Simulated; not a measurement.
# Single-point calculation, with input and output: EuIrSi₃ (part 1 of 2)

The run: single-point calculation of EuIrSi₃ (I4mm, 20 atoms in the cell). Method and program: DFT r2SCAN, scalar-relativistic, plane waves, PAW, spin-polarised.

The structure derives from a Materials Project entry. It belongs to a series of runs on one base structure; here: the perfect crystal in a cell of 20 atoms. Figures and captions count atoms from 1; the log counts them from 0 in places.

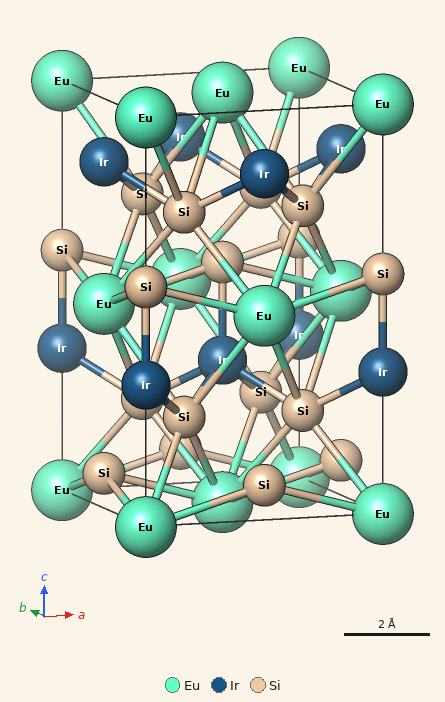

**Figure 1.** The structure (ball-and-stick view of the cell of the calculation, seen slightly off an axis). An atom can appear more than once, as a periodic image.

The input
```yaml
crystal:
  lattice:
    - [4.2269697264, 4.2269697264, 0.0]
    - [4.2269697264, -4.2269697264, 0.0]
    - [0.0, 0.0, -9.8566929618]
  atoms:
    - { symbol: Eu, position: [0.5, 0.5, 0.9985405114], spin: 7.32 }
    - { symbol: Eu, position: [0.5, 0.0, 0.4985405114], spin: 7.32 }
    - { symbol: Eu, position: [0.0, 0.0, 0.9985405114], spin: 7.32 }
    - { symbol: Eu, position: [0.0, 0.5, 0.4985405114], spin: 7.32 }
    - { symbol: Ir, position: [0.5, 0.5, 0.3454179419] }
    - { symbol: Ir, position: [0.5, 0.0, 0.8454179419] }
    - { symbol: Ir, position: [0.0, 0.0, 0.3454179419] }
    - { symbol: Ir, position: [0.0, 0.5, 0.8454179419] }
    - { symbol: Si, position: [0.5, 0.5, 0.5846708157] }
    - { symbol: Si, position: [0.5, 0.0, 0.0846708157] }
    - { symbol: Si, position: [0.0, 0.0, 0.5846708157] }
    - { symbol: Si, position: [0.0, 0.5, 0.0846708157] }
    - { symbol: Si, position: [0.25, 0.75, 0.2366853655] }
    - { symbol: Si, position: [0.25, 0.25, 0.7366853655] }
    - { symbol: Si, position: [0.75, 0.25, 0.2366853655] }
    - { symbol: Si, position: [0.75, 0.75, 0.7366853655] }
    - { symbol: Si, position: [0.25, 0.25, 0.2366853655] }
    - { symbol: Si, position: [0.25, 0.75, 0.7366853655] }
    - { symbol: Si, position: [0.75, 0.75, 0.2366853655] }
    - { symbol: Si, position: [0.75, 0.25, 0.7366853655] }
basis:
  ecutwfc: 500
  xc_grid: 3
kpoints:
  mp_grid: { grid: [4, 4, 2], shift: [0.5, 0.5, 0.5] }
hamiltonian:
  xc: r2scan
scf:
  occupations: { method: gaussian, width: 0.05 }
  lower_state_search: "off"
output:
  forces: true
  stress: true
  eigenvalues: true
  populations: true
  hubbard: { sites: [{ species: Eu, l: f }] }
magnetization:
  spin_polarized: true
```

Run on 8 threads of Arm Neoverse V2, 24 GiB of memory available, shared host.

Command:
```bash
dft run input.yaml --threads 8 --pin off --max-ram 14336MiB --backend cpu --events-out ev --progress --plain --runs-dir out
```

The program's output
```
Eu: projections on atomic orbitals take those of the free atom [Kr 4d10] 4f7 5s2 5p6 5d0 6s2, of charge +0.00 (hamiltonian.pseudopotentials.projection_atoms); the dataset's partial waves leave at most 1.0e-3 of an orbital's norm unspanned inside its sphere
Engine: dft, aarch64-unknown-linux-gnu
Pseudopotentials: kind: paw
Pseudopotential: Eu, paw, valence charge 17, recommended cutoff 500 eV (meta_gga), Eu.paw
Pseudopotential: Ir, paw, valence charge 17, recommended cutoff 500 eV (meta_gga), Ir.paw
Pseudopotential: Si, paw, valence charge 4, recommended cutoff 500 eV (meta_gga), Si.paw
Functional definition: r2SCAN
  parameter k0 = 0.174
  parameter k1 = 0.065
  parameter a1 = 4.9479
  exchange = r2scan_x(k0 = k0, k1 = k1, a1 = a1)
  correlation = r2scan_c
Crystal: 20 atoms, lattice volume = 352.224 Å³
Basis set: ecut = 500 eV, 8927 PW (Γ), exchange–correlation on 135×135×216 points (27 copies of the dense FFT grid, shifted against one another)
Bands: 128, of which v1, the nominal top of the filled ones, is band 92 counted from 1 (91 counted from 0)
Symmetry: 32 space group operations
Space group: I4mm (ITA 107), of the structure as read, at distance tolerance 7.1e-5 Å
Magnetic group: BNS 107.227 (UNI 887), of the structure as read, at distance tolerance 7.1e-5 Å
k-points: 3 of 32 (time reversal used)
Non-local potential: Eu, projectors of the file, l = 0: 3, l = 1: 2, l = 2: 2, l = 3: 3
Non-local potential: Ir, projectors of the file, l = 0: 3, l = 1: 2, l = 2: 2, l = 3: 1
Non-local potential: Si, projectors of the file, l = 0: 2, l = 1: 2, l = 2: 2
PAW form: soft (Blöchl's): semilocal exchange-correlation on the pseudo side does not see the compensation charge
PAW frozen core: Eu, regenerated for the run's functional (the file was generated under x = pbe(κ = 0.804, μ = 0.2195149727645171), c = pbe(β = 0.06672455060314922))
PAW frozen core: Ir, regenerated for the run's functional (the file was generated under x = pbe(κ = 0.804, μ = 0.2195149727645171), c = pbe(β = 0.06672455060314922))
PAW frozen core: Si, regenerated for the run's functional (the file was generated under x = pbe(κ = 0.804, μ = 0.2195149727645171), c = pbe(β = 0.06672455060314922))
PAW one-centre angular grid: Eu, 2702 points (default); XC on 160 Gauss nodes
PAW one-centre angular grid: Ir, 590 points (default); XC on 160 Gauss nodes
PAW one-centre angular grid: Si, 302 points (default); XC on 160 Gauss nodes
Initial density: superposition of atomic densities (chi_scale 0.1, normalization cell)
Starting moments: Σ|m| = 29.28 μB on 4 of 20 sites
Initial wavefunctions: pseudopotential atomic-orbital guess
Functional: x = r2scan, c = r2scan; τ floored in thin density (d = 2e-4 eV/Å³)
SCF iter   1: F=-90591.950385 eV  HF=-90583.000251 eV  |F-HF|=8.95e0  |Δ(HF+E_count)|=         —  Δρ=1.99e-1 (↑1.99e-1 ↓1.61e-1)  dr2=1.29e1  dr2_τ=1.51e0  dr2_m=1.03e2  M=28.863 μB ∫|m|=29.656 μB  β_m=1.00  ethr=3.10e-3  ⟨swp⟩=6.5  Hψ=3205  notcnv=0  defer=8
preconditioner: auto → Kerker (q_TF=auto, 2.448 Å⁻¹)  [metal: Δε(μ)=0.014 eV  Ē_g=9.567 eV  σ=0.050 eV  W_gap=0.15  n_scr=98 (ndim 8)  ℏωp=23.7 eV  f_vac=0.000  D(μ)=14.06/eV (n_scr^D=124)]
spin=Collinear: Kerker preconditioning applied to the charge; magnetization (m = ρ↑ − ρ↓) channel mixes plain (no charge-response kernel on spin).
SCF iter   2: F=-90591.684558 eV  HF=-90556.181784 eV  |F-HF|=3.55e1  |Δ(HF+E_count)|=    2.68e1  Δρ=2.25e-2 (↑1.74e-2 ↓2.25e-2)  dr2=6.92e0  dr2_τ=2.07e-1  dr2_m=2.43e-1  M=26.112 μB ∫|m|=27.335 μB  β_m=0.30  ethr=3.10e-3  ⟨swp⟩=4.0  Hψ=2011  notcnv=0  defer=100  κ⁻¹=1.0e0(r=1)
SCF iter   3: F=-90595.765778 eV  HF=-90575.542394 eV  |F-HF|=2.02e1  |Δ(HF+E_count)|=    1.94e1  Δρ=3.83e-2 (↑3.83e-2 ↓1.48e-2)  dr2=4.78e0  dr2_τ=3.60e-2  dr2_m=1.64e0  M=27.412 μB ∫|m|=28.819 μB  β_m=1.00  ethr=3.10e-3  ⟨swp⟩=3.0  Hψ=1292  notcnv=0  defer=100  κ⁻¹=3.7e-2(r=2)
SCF iter   4: F=-90595.798060 eV  HF=-90585.096757 eV  |F-HF|=1.07e1  |Δ(HF+E_count)|=    9.55e0  Δρ=2.58e-2 (↑2.58e-2 ↓6.64e-3)  dr2=2.76e0  dr2_τ=1.43e-2  dr2_m=5.73e-1  M=25.963 μB ∫|m|=27.126 μB  β_m=0.30  ethr=2.60e-3  ⟨swp⟩=4.0  Hψ=1827  notcnv=0  defer=101  κ⁻¹=1.9e-3(r=3)
SCF iter   5: F=-90597.449946 eV  HF=-90592.797794 eV  |F-HF|=4.65e0  |Δ(HF+E_count)|=    7.70e0  Δρ=2.17e-2 (↑2.17e-2 ↓3.91e-3)  dr2=1.99e0  dr2_τ=1.32e-2  dr2_m=3.13e-1  M=27.037 μB ∫|m|=28.594 μB  β_m=1.00  ethr=1.50e-3  ⟨swp⟩=3.8  Hψ=1384  notcnv=0  defer=100  κ⁻¹=5.6e-4(r=4)
SCF iter   6: F=-90598.748810 eV  HF=-90596.344728 eV  |F-HF|=2.40e0  |Δ(HF+E_count)|=    3.55e0  Δρ=1.30e-2 (↑1.30e-2 ↓4.16e-3)  dr2=9.23e-1  dr2_τ=1.06e-2  dr2_m=9.78e-2  M=27.000 μB ∫|m|=28.325 μB  β_m=1.00  ethr=1.08e-3  ⟨swp⟩=3.3  Hψ=1518  notcnv=0  defer=100  κ⁻¹=4.4e-5(r=5)
SCF iter   7: F=-90597.964759 eV  HF=-90598.190111 eV  |F-HF|=2.25e-1  |Δ(HF+E_count)|=    1.85e0  Δρ=2.22e-2 (↑2.22e-2 ↓2.29e-3)  dr2=1.59e0  dr2_τ=6.95e-3  dr2_m=4.50e-1  M=26.094 μB ∫|m|=27.154 μB  β_m=0.30  ethr=5.01e-4  ⟨swp⟩=5.2  Hψ=1430  notcnv=0  defer=105  κ⁻¹=3.6e-5(r=6)
SCF iter   8: F=-90597.569748 eV  HF=-90599.066410 eV  |F-HF|=1.50e0  |Δ(HF+E_count)|=   8.76e-1  Δρ=2.20e-2 (↑2.20e-2 ↓2.18e-3)  dr2=2.05e0  dr2_τ=5.49e-3  dr2_m=3.45e-1  M=25.996 μB ∫|m|=27.035 μB  β_m=0.30  ethr=5.01e-4  ⟨swp⟩=1.7  Hψ=1157  notcnv=0  defer=106  κ⁻¹=9.7e-6(r=7)
SCF iter   9: F=-90599.395096 eV  HF=-90599.387932 eV  |F-HF|=7.16e-3  |Δ(HF+E_count)|=   3.22e-1  Δρ=6.80e-3 (↑6.80e-3 ↓3.53e-3)  dr2=3.67e-1  dr2_τ=5.01e-3  dr2_m=1.35e-2  M=26.492 μB ∫|m|=27.444 μB  β_m=1.00  ethr=5.01e-4  ⟨swp⟩=3.2  Hψ=873  notcnv=0  defer=106  κ⁻¹=8.5e-6(r=8)
SCF iter  10: F=-90599.814618 eV  HF=-90599.657724 eV  |F-HF|=1.57e-1  |Δ(HF+E_count)|=   2.70e-1  Δρ=6.80e-3 (↑6.80e-3 ↓3.80e-3)  dr2=3.81e-2  dr2_τ=2.79e-3  dr2_m=9.00e-2  M=26.975 μB ∫|m|=27.835 μB  β_m=1.00  ethr=1.99e-4  ⟨swp⟩=3.3  Hψ=1156  notcnv=0  defer=106  κ⁻¹=7.5e-6(r=8)
SCF iter  11: F=-90599.819041 eV  HF=-90599.662886 eV  |F-HF|=1.56e-1  |Δ(HF+E_count)|=   5.16e-3  Δρ=2.56e-3 (↑2.56e-3 ↓3.91e-4)  dr2=2.96e-2  dr2_τ=5.31e-5  dr2_m=5.01e-3  M=26.988 μB ∫|m|=27.844 μB  β_m=1.00  ethr=2.07e-5  ⟨swp⟩=2.5  Hψ=1113  notcnv=0  defer=106  κ⁻¹=5.8e-7(r=8)
SCF iter  12: F=-90599.849107 eV  HF=-90599.760488 eV  |F-HF|=8.86e-2  |Δ(HF+E_count)|=   9.76e-2  Δρ=6.88e-4 (↑6.88e-4 ↓4.16e-4)  dr2=7.97e-4  dr2_τ=1.52e-4  dr2_m=5.48e-4  M=26.952 μB ∫|m|=27.766 μB  β_m=1.20  ethr=1.61e-5  ⟨swp⟩=3.0  Hψ=1251  notcnv=0  defer=106
Mixer restart at iter 12: flushing history
spin-set hold released at iteration 12 (site moments contracting): the magnetisation degrees of freedom join the quasi-Newton model from the next iteration; the mixer history was flushed
SCF iter  13: F=-90599.853490 eV  HF=-90599.811283 eV  |F-HF|=4.22e-2  |Δ(HF+E_count)|=   5.08e-2  Δρ=3.34e-4 (↑2.26e-4 ↓3.34e-4)  dr2=2.63e-4  dr2_τ=5.52e-5  dr2_m=1.24e-4  M=26.960 μB ∫|m|=27.764 μB  β_m=1.20  ethr=4.33e-7  ⟨swp⟩=3.3  Hψ=1521  notcnv=0  defer=102  κ⁻¹=1.0e0(r=1)
SCF iter  14: F=-90599.855778 eV  HF=-90599.840567 eV  |F-HF|=1.52e-2  |Δ(HF+E_count)|=   2.93e-2  Δρ=1.36e-4 (↑9.74e-5 ↓1.36e-4)  dr2=1.04e-4  dr2_τ=1.73e-5  dr2_m=1.94e-5  M=26.964 μB ∫|m|=27.766 μB  β_m=1.20  ethr=1.43e-7  ⟨swp⟩=3.0  Hψ=1542  notcnv=0  defer=102  κ⁻¹=1.9e-1(r=2)
SCF iter  15: F=-90599.856715 eV  HF=-90599.853605 eV  |F-HF|=3.11e-3  |Δ(HF+E_count)|=   1.30e-2  Δρ=1.83e-4 (↑1.83e-4 ↓7.53e-5)  dr2=7.04e-5  dr2_τ=1.98e-6  dr2_m=4.56e-5  M=26.964 μB ∫|m|=27.759 μB  β_m=1.20  ethr=5.64e-8  ⟨swp⟩=3.0  Hψ=1471  notcnv=0  defer=102  κ⁻¹=1.8e-1(r=3)
SCF iter  16: F=-90599.856871 eV  HF=-90599.855724 eV  |F-HF|=1.15e-3  |Δ(HF+E_count)|=   2.12e-3  Δρ=8.24e-5 (↑8.24e-5 ↓4.95e-5)  dr2=3.30e-5  dr2_τ=1.19e-6  dr2_m=4.87e-6  M=26.965 μB ∫|m|=27.760 μB  β_m=1.20  ethr=3.82e-8  ⟨swp⟩=2.0  Hψ=1150  notcnv=0  defer=102  κ⁻¹=3.6e-3(r=4)
SCF iter  17: F=-90599.856960 eV  HF=-90599.856955 eV  |F-HF|=5.37e-6  |Δ(HF+E_count)|=   1.23e-3  Δρ=2.96e-5 (↑2.96e-5 ↓2.34e-5)  dr2=8.76e-6  dr2_τ=3.86e-8  dr2_m=3.25e-7  M=26.965 μB ∫|m|=27.759 μB  β_m=1.20  ethr=1.79e-8  ⟨swp⟩=3.0  Hψ=1304  notcnv=0  defer=102  κ⁻¹=1.0e-3(r=5)
SCF iter  18: F=-90599.856959 eV  HF=-90599.856907 eV  |F-HF|=5.22e-5  |Δ(HF+E_count)|=   4.81e-5  Δρ=1.55e-5 (↑1.55e-5 ↓1.36e-5)  dr2=3.17e-6  dr2_τ=7.59e-8  dr2_m=4.56e-8  M=26.965 μB ∫|m|=27.759 μB  β_m=1.20  ethr=4.76e-9  ⟨swp⟩=2.0  Hψ=1172  notcnv=0  defer=102  κ⁻¹=7.4e-4(r=6)
SCF iter  19: F=-90599.856962 eV  HF=-90599.856926 eV  |F-HF|=3.52e-5  |Δ(HF+E_count)|=   1.97e-5  Δρ=1.39e-5 (↑1.39e-5 ↓7.51e-6)  dr2=5.46e-7  dr2_τ=3.55e-8  dr2_m=2.31e-7  M=26.966 μB ∫|m|=27.759 μB  β_m=1.20  ethr=1.72e-9  ⟨swp⟩=2.0  Hψ=1123  notcnv=0  defer=102  κ⁻¹=2.8e-4(r=7)
SCF iter  20: F=-90599.856963 eV  HF=-90599.856950 eV  |F-HF|=1.33e-5  |Δ(HF+E_count)|=   2.34e-5  Δρ=1.51e-5 (↑1.51e-5 ↓2.90e-6)  dr2=6.43e-7  dr2_τ=1.04e-8  dr2_m=1.96e-7  M=26.966 μB ∫|m|=27.760 μB  β_m=1.20  ethr=2.97e-10  ⟨swp⟩=2.0  Hψ=1123  notcnv=0  defer=102  κ⁻¹=5.7e-5(r=8)
SCF iter  21: F=-90599.856964 eV  HF=-90599.856960 eV  |F-HF|=3.83e-6  |Δ(HF+E_count)|=   1.01e-5  Δρ=1.14e-5 (↑1.14e-5 ↓1.59e-6)  dr2=4.32e-7  dr2_τ=2.79e-9  dr2_m=1.11e-7  M=26.966 μB ∫|m|=27.760 μB  β_m=1.20  ethr=2.97e-10  ⟨swp⟩=2.0  Hψ=1108  notcnv=0  defer=102  κ⁻¹=7.2e-5(r=8)
SCF iter  22: F=-90599.856964 eV  HF=-90599.856963 eV  |F-HF|=7.71e-7  |Δ(HF+E_count)|=   3.46e-6  Δρ=5.29e-6 (↑5.29e-6 ↓1.01e-6)  dr2=1.09e-7  dr2_τ=5.42e-10  dr2_m=2.67e-8  M=26.966 μB ∫|m|=27.760 μB  β_m=1.20  ethr=2.35e-10  ⟨swp⟩=2.0  Hψ=1061  notcnv=0  defer=102  κ⁻¹=2.1e-5(r=8)
SCF iter  23: F=-90599.856964 eV  HF=-90599.856964 eV  |F-HF|=4.78e-8  |Δ(HF+E_count)|=   8.58e-7  Δρ=1.09e-6 (↑1.09e-6 ↓7.13e-7)  dr2=5.85e-9  dr2_τ=1.03e-10  dr2_m=2.62e-10  M=26.966 μB ∫|m|=27.759 μB  ethr=5.43e-11  ⟨swp⟩=15.5  Hψ=3912  notcnv=0
SCF 1 converged in 23 iterations: F = -90599.856964 eV  dr2 = 5.85e-9
  greatest PAW one-centre occupation: 1.001 electrons in one spin orbital (limit 2), on the Ir atom at site 7 (counted from 0), in its partial waves of l = 1
```

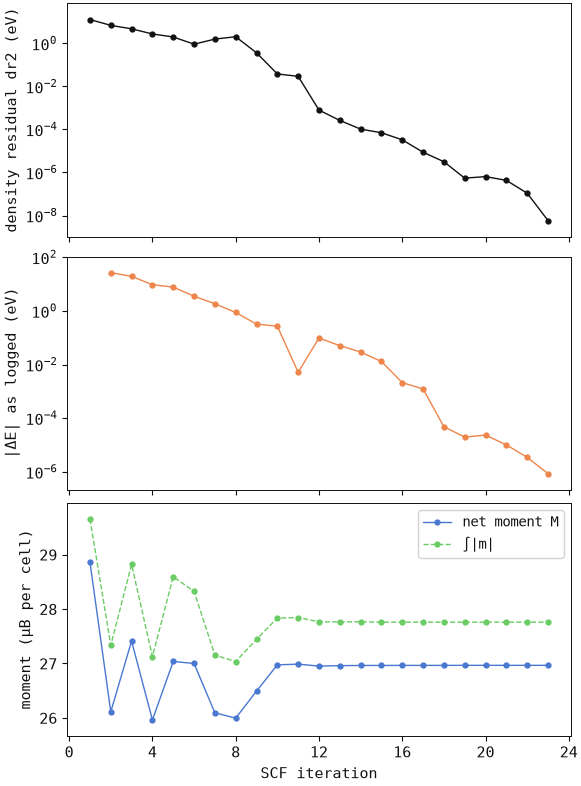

**Figure 2.** Convergence of the self-consistent field: density residual dr2, size of the energy change and magnetic moment against the SCF iteration. The residual falls almost steadily, with no more than small rises. The net moment goes from 28.9 to 27.0 μB per cell.

```
this state was not tested for a lower state beside it, because the mixer in use, unlike msr1, does not test its closes by its own steps (another_mixer; see scf.mixing.algorithm and scf.lower_state_search)
SCF converged after 23 iterations
Magnetization: 26.9660 μB (105.4830 up, 78.5170 down)
Absolute magnetization: 27.7609 μB (∫|ρ↑−ρ↓|, with the PAW one-centre terms)
Spin contamination: 0.4715 ħ² per cell (⟨S²⟩ above its minimum at these occupations)
Per-site moments (μB) at R_I (Å): [(6.657084614007417, 1.28169860714234), (6.657084614007418, 1.28169860714234), (6.657084614007418, 1.28169860714234), (6.657084614007415, 1.28169860714234), (-0.024759345815605908, 0.9727748733758894), (-0.024759345815606713, 0.9727748733758895), (-0.024759345815605988, 0.9727748733758894), (-0.024759345815606692, 0.9727748733758895), (-0.004471851139336199, 0.9727748733758894), (-0.004471851139337603, 0.9727748733758895), (-0.004471851139336652, 0.9727748733758894), (-0.004471851139336917, 0.9727748733758895), (-0.018100033537158892, 0.9774990362371709), (-0.018100033537157938, 0.9774990362371707), (-0.018100033537158947, 0.9774990362371709), (-0.018100033537158073, 0.9774990362371707), (-0.018100033537159013, 0.9774990362371709), (-0.018100033537158142, 0.9774990362371707), (-0.01810003353715876, 0.9774990362371709), (-0.018100033537157945, 0.9774990362371707)]
Free energy (F): -90599.856964 eV
Harris-Foulkes:  -90599.856964 eV  (|F-HF|=4.78e-8)
Internal energy: -90599.832567 eV  (E = F + TS)
E sigma→0 (E₀):  -90599.844766 eV
Entropy (-TS):   -0.024397 eV (-1.220 meV/atom)
Fermi energy:    13.415472 eV
--- Per-component energies (eV) ---
  E_band       = -736.870873
  E_kinetic    = 4432.771019
  E_local      = -16081.819347  (includes V_loc(G=0)·N_el)
  E_nonlocal   = 2429.921596
  E_hartree    = 6516.093803
  E_xc         = -2352.139506
  E_vxc        = -2878.076331  (∫ρ·V_xc dr)
  E_paw        = -68835.615110  (= ΣΔE_a)
  E_vpaw       = -1835.110504  (= ΣTr[D̂ρ^β])
  E_aug_tail   = 0.000055  (compensation charges beyond the density's cutoff)
  E_vtau       = 163.249909  (kinetic-family band-sum trace: ∫τ·v_τ [+ j·A + Jᵃ·Aᵃ] dr)
  E_ewald      = -16707.983281
  E_core_change = -1.061796  (= ΣΔE_core)
  E_smearing   = -0.024397  (= −TS)
  E_closure    = 0.000000  (closes the sum)
  Σ components = -90599.856964   (vs F -90599.856964, Δ=0.00e0)
```

Cost: the r2SCAN single point behind this (20 atoms in its input) took 20 s of wall time on 8 threads of Arm Neoverse V2. The machine was shared with other jobs. The program was a development build.
